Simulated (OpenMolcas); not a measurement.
# Tb³⁺ among point charges: CASSCF levels and susceptibility

Aim: the splitting of the states of Tb³⁺ in the field of 3 point charges, its lowest levels with spin-orbit coupling and its magnetic susceptibility.

Program: OpenMolcas 26.06. Level of theory: state-averaged CASSCF, spin-orbit coupling by RASSI with atomic mean-field integrals. These are calculated values, not measurements, unless marked.

### Step 1. What is computed

```
Species                           : Tb³⁺ (terbium, Z = 65, 62 electrons)
Basis                             : ANO-RCC-VTZP [8s7p5d3f2g1h], 104 functions
Scalar Hamiltonian                : DKH2, point nucleus
Inactive shells                   : 1s 2s 2p 3s 3p 3d 4s 4p 4d 5s 5p
Active space                      : 8 electrons in 7 orbitals (4f)
Some configurations of this space : 4f8
Orbitals                          : optimised for the highest spin of each parity, averaged over all roots
```

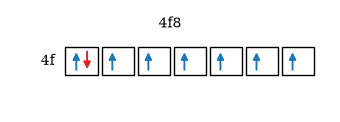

Occupation of the outer shells (arrows by Hund's rule).

The ion sits among 3 point charges of -1.5 e arranged as a planar triangle (D3h), 2.8 Å from the ion.

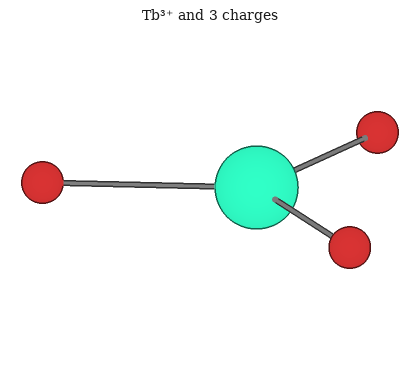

The ion and the point charges (red).

The work runs as a chain of OpenMolcas steps in one folder; each step below is one input file. Labels, J, g values, rates, χT and fits are worked out afterwards by a script from the matrices that RASSI stores.

### Step 2. One- and two-electron integrals

File a.inp:

```
&GATEWAY
Coord
1

Tb 0.0 0.0 0.0
Basis=ANO-RCC-VTZP
Group=NoSym
NoMove
AngMom=0.0 0.0 0.0
AMFI
XField
3 Angstrom 0
2.800000 0.000000 0.000000 -1.500000
-1.400000 2.424871 0.000000 -1.500000
-1.400000 -2.424871 0.000000 -1.500000
&SEWARD
```

Standard output:

```text
Basis set label: TB.ANO-RCC...8S7P5D3F2G1H.

      Electronic valence basis set:
      ------------------
      Associated Effective Charge  65.000000 au
      Associated Actual Charge     65.000000 au
      Nuclear Model: Point charge

      Shell  nPrim  nBasis  Cartesian Spherical Contaminant
         s      25       8        X
         p      22       7        X
         d      15       5                 X
         f      11       3                 X
         g       4       2                 X
         h       2       1                 X
                  Relativistic Douglas-Kroll-Hess integrals:
                    - DKH order of Hamiltonian: 2
                    - DKH order of Properties : 0
                  Atomic mean-field integrals
```

### Step 3. Reference wave functions, septets, 7 roots

File a.inp:

```
&RASSCF
FileOrb=start.orb
Symmetry=1
Spin=7
nActEl=8 0 0
Inactive=27
Ras2=7
CIRoot=7 7 1
SDav=7
CIMx=300
Iter=120 100
PrWF=0.3
OrbListing=Nothing
MaxOrb=0
>>> COPY $Project.JobIph JOB001
```

start.orb holds the contracted functions of the basis, ordered by shell, or the orbitals of the step before.

Standard output:

```text
Wave function specifications:
      -----------------------------

      Number of closed shell electrons          54
      Number of electrons in active shells       8
      Max number of holes in RAS1 space          0
      Max nr of electrons in RAS3 space          0
      Number of inactive orbitals               27
      Number of active orbitals                  7
      Number of secondary orbitals              70
      Spin quantum number                      3.0
      State symmetry                             1
Orbital specifications:
      -----------------------

      Symmetry species                           1
                                                 a
      Frozen orbitals                            0
      Inactive orbitals                         27
      Active orbitals                            7
      RAS1 orbitals                              0
      RAS2 orbitals                              7
      RAS3 orbitals                              0
      Secondary orbitals                        70
      Deleted orbitals                           0
      Number of basis functions                104
      Number of CSFs                             7
      Number of root(s) required                 7
      Iter CI   SX   CI       RASSCF       Energy    max ROT     max BLB   max BLB  Level Ln srch  Step   QN
          iter iter root      energy       change     param      element    value   shift minimum  type update
 Nr of preliminary CI iterations:   1
      Total energies have been shifted. Add               -11000.00 au
        1   1   12    0  -699.80434570    0.00E+00  -8.14E-02   26  42 1 -2.51E-01*  0.00   0.00    SX    NO
        2   1   12    0  -699.85622244   -5.19E-02*  6.91E-02   19  57 1 -2.08E-01*  0.26   0.00    SX    NO
        3   1   12    0  -699.87331256   -1.71E-02*  6.33E-02   21  59 1  1.94E-01*  0.00   0.00    SX    NO
        4   1   12    0  -699.87562791   -2.32E-03*  6.15E-02   19  57 1 -1.83E-01*  0.24   0.00    SX    NO
        5   1   12    0  -699.88480189   -9.17E-03*  4.46E-02   19  57 1  1.74E-01*  0.00   0.52    SX   YES
        6   1   12    0  -699.92591632   -4.11E-02*  1.48E-02   31  65 1 -8.44E-02*  0.12   0.66    QN   YES
        7   1    9    0  -699.93994925   -1.40E-02*  7.50E-04   24  37 1 -5.71E-03*  0.03   1.06    QN   YES
        8   1    8    0  -699.94000940   -6.02E-05* -2.14E-04   31  72 1 -3.72E-04*  0.03   0.96    QN   YES
        9   1    8    0  -699.94000980   -4.00E-07*  9.70E-05   34  35 1 -6.54E-05   0.03   0.97    QN   YES
       10   1    7    0  -699.94000982   -1.65E-08* -2.93E-05   34  35 1  2.56E-05   0.03   0.78    QN   YES
       11   1    5    0  -699.94000982   -2.13E-09  -4.54E-06   34  36 1 -3.92E-06   0.03   0.94    QN   YES
      Convergence after 11 iterations
       12   1    5    0  -699.94000982   -5.09E-11  -4.54E-06   26  47 1 -1.28E-06   0.03   0.94    QN   YES
      Natural orbitals and occupation numbers for root  1
      sym 1:   1.000000   1.000000   2.000000   1.000000   1.000000   1.000000   1.000000
      Natural orbitals and occupation numbers for root  2
      sym 1:   1.000000   1.000000   1.000000   1.000000   2.000000   1.000000   1.000000
      Natural orbitals and occupation numbers for root  3
      sym 1:   1.000000   1.000000   2.000000   1.000000   1.000000   1.000000   1.000000
::    RASSCF root number  1 Total energy: -11699.94254170
::    RASSCF root number  2 Total energy: -11699.94196094
::    RASSCF root number  3 Total energy: -11699.94196094
::    RASSCF root number  4 Total energy: -11699.94018856
::    RASSCF root number  5 Total energy: -11699.94018856
::    RASSCF root number  6 Total energy: -11699.93664022
::    RASSCF root number  7 Total energy: -11699.93658781
```

### Step 4. CASSCF: quintets, 140 roots

File a.inp:

```
&RASSCF
FileOrb=start.orb
Symmetry=1
Spin=5
nActEl=8 0 0
Inactive=27
Ras2=7
CIRoot=140 140 1
SDav=140
CIMx=300
Iter=120 100
PrWF=0.3
OrbListing=Nothing
MaxOrb=0
CIOnly
>>> COPY $Project.JobIph JOB002
```

Standard output:

```text
Wave function specifications:
      -----------------------------

      Number of closed shell electrons          54
      Number of electrons in active shells       8
      Max number of holes in RAS1 space          0
      Max nr of electrons in RAS3 space          0
      Number of inactive orbitals               27
      Number of active orbitals                  7
      Number of secondary orbitals              70
      Spin quantum number                      2.0
      State symmetry                             1
Orbital specifications:
      -----------------------

      Symmetry species                           1
                                                 a
      Frozen orbitals                            0
      Inactive orbitals                         27
      Active orbitals                            7
      RAS1 orbitals                              0
      RAS2 orbitals                              7
      RAS3 orbitals                              0
      Secondary orbitals                        70
      Deleted orbitals                           0
      Number of basis functions                104
      Number of CSFs                           140
      Number of root(s) required               140
      Iter CI   SX   CI       RASSCF       Energy    max ROT     max BLB   max BLB  Level Ln srch  Step   QN
          iter iter root      energy       change     param      element    value   shift minimum  type update
 Nr of preliminary CI iterations:   1
        1   1    0    0-11699.70406435    0.00E+00   0.00E+00   34  68 1 -2.03E-02*  0.00   0.00    SX    NO
      Natural orbitals and occupation numbers for root  1
      sym 1:   1.044396   1.179888   1.207866   1.172053   1.172053   1.179888   1.043856
      Natural orbitals and occupation numbers for root  2
      sym 1:   1.074470   1.093931   1.205025   1.180266   1.244020   1.112332   1.089956
      Natural orbitals and occupation numbers for root  3
      sym 1:   1.244282   1.093933   1.205025   1.090745   1.179726   1.112330   1.073960
::    RASSCF root number  1 Total energy: -11699.82424790
::    RASSCF root number  2 Total energy: -11699.82371869
::    RASSCF root number  3 Total energy: -11699.82371869
::    RASSCF root number  4 Total energy: -11699.82214801
::    RASSCF root number  5 Total energy: -11699.82214801
::    RASSCF root number  6 Total energy: -11699.80666270
::    RASSCF root number  7 Total energy: -11699.80664753
::    RASSCF root number  8 Total energy: -11699.80664753
::    RASSCF root number  9 Total energy: -11699.80660287
::    RASSCF root number 10 Total energy: -11699.80660287
::    RASSCF root number 11 Total energy: -11699.80653863
::    RASSCF root number 12 Total energy: -11699.80652223
::    RASSCF root number 13 Total energy: -11699.80643594
::    RASSCF root number 14 Total energy: -11699.80643594
::    RASSCF root number 15 Total energy: -11699.80632986
::    RASSCF root number 16 Total energy: -11699.80632986
::    RASSCF root number 17 Total energy: -11699.80622908
::    RASSCF root number 18 Total energy: -11699.80622905
::    RASSCF root number 19 Total energy: -11699.80618067
::    RASSCF root number 20 Total energy: -11699.80618067
::    RASSCF root number 21 Total energy: -11699.80616327
::    RASSCF root number 22 Total energy: -11699.80616327
::    RASSCF root number 23 Total energy: -11699.80123795
::    RASSCF root number 24 Total energy: -11699.80112276
::    RASSCF root number 25 Total energy: -11699.80112276
::    RASSCF root number 26 Total energy: -11699.80074051
::    RASSCF root number 27 Total energy: -11699.80074051
::    RASSCF root number 28 Total energy: -11699.80000479
::    RASSCF root number 29 Total energy: -11699.79999385
::    RASSCF root number 30 Total energy: -11699.79873211
```

CIOnly: the orbitals of an earlier block are kept, and only the CI is solved.

### Step 5. Reference wave functions, triplets, 162 roots

File a.inp:

```
&RASSCF
FileOrb=start.orb
Symmetry=1
Spin=3
nActEl=8 0 0
Inactive=27
Ras2=7
CIRoot=162 162 1
SDav=588
CIMx=300
Iter=120 100
PrWF=0.3
OrbListing=Nothing
MaxOrb=0
CIOnly
>>> COPY $Project.JobIph JOB003
```

Standard output:

```text
Wave function specifications:
      -----------------------------

      Number of closed shell electrons          54
      Number of electrons in active shells       8
      Max number of holes in RAS1 space          0
      Max nr of electrons in RAS3 space          0
      Number of inactive orbitals               27
      Number of active orbitals                  7
      Number of secondary orbitals              70
      Spin quantum number                      1.0
      State symmetry                             1
Orbital specifications:
      -----------------------

      Symmetry species                           1
                                                 a
      Frozen orbitals                            0
      Inactive orbitals                         27
      Active orbitals                            7
      RAS1 orbitals                              0
      RAS2 orbitals                              7
      RAS3 orbitals                              0
      Secondary orbitals                        70
      Deleted orbitals                           0
      Number of basis functions                104
      Number of CSFs                           588
      Number of root(s) required               162
      Iter CI   SX   CI       RASSCF       Energy    max ROT     max BLB   max BLB  Level Ln srch  Step   QN
          iter iter root      energy       change     param      element    value   shift minimum  type update
 Nr of preliminary CI iterations:   1
        1   1    0    0-11699.69617566    0.00E+00   0.00E+00   32  66 1 -2.20E-02*  0.00   0.00    SX    NO
      Natural orbitals and occupation numbers for root  1
      sym 1:   1.121147   1.142717   1.170017   1.153548   1.153548   1.142717   1.116307
      Natural orbitals and occupation numbers for root  2
      sym 1:   1.131178   1.144459   1.152410   1.146464   1.155770   1.143777   1.125942
      Natural orbitals and occupation numbers for root  3
      sym 1:   1.131212   1.144493   1.155782   1.152407   1.146438   1.143746   1.125922
::    RASSCF root number  1 Total energy: -11699.72470182
::    RASSCF root number  2 Total energy: -11699.72450615
::    RASSCF root number  3 Total energy: -11699.72450615
::    RASSCF root number  4 Total energy: -11699.72044528
::    RASSCF root number  5 Total energy: -11699.72044528
::    RASSCF root number  6 Total energy: -11699.72003603
::    RASSCF root number  7 Total energy: -11699.72003603
::    RASSCF root number  8 Total energy: -11699.71963327
::    RASSCF root number  9 Total energy: -11699.71963326
::    RASSCF root number 10 Total energy: -11699.71925346
::    RASSCF root number 11 Total energy: -11699.71925346
::    RASSCF root number 12 Total energy: -11699.71890707
::    RASSCF root number 13 Total energy: -11699.71890707
::    RASSCF root number 14 Total energy: -11699.71860081
::    RASSCF root number 15 Total energy: -11699.71860034
::    RASSCF root number 16 Total energy: -11699.71833805
::    RASSCF root number 17 Total energy: -11699.71833805
::    RASSCF root number 18 Total energy: -11699.71812213
::    RASSCF root number 19 Total energy: -11699.71812213
::    RASSCF root number 20 Total energy: -11699.71796755
::    RASSCF root number 21 Total energy: -11699.71793814
::    RASSCF root number 22 Total energy: -11699.71783186
::    RASSCF root number 23 Total energy: -11699.71783186
::    RASSCF root number 24 Total energy: -11699.71776024
::    RASSCF root number 25 Total energy: -11699.71776024
::    RASSCF root number 26 Total energy: -11699.71773636
::    RASSCF root number 27 Total energy: -11699.71455333
::    RASSCF root number 28 Total energy: -11699.71455333
::    RASSCF root number 29 Total energy: -11699.71438582
::    RASSCF root number 30 Total energy: -11699.71438582
```

CIOnly: the orbitals of an earlier block are kept, and only the CI is solved.

(Part 1 of 2 ends here.)

Cost: the OpenMolcas run behind this took 55 s of wall time on one thread (processor not recorded).
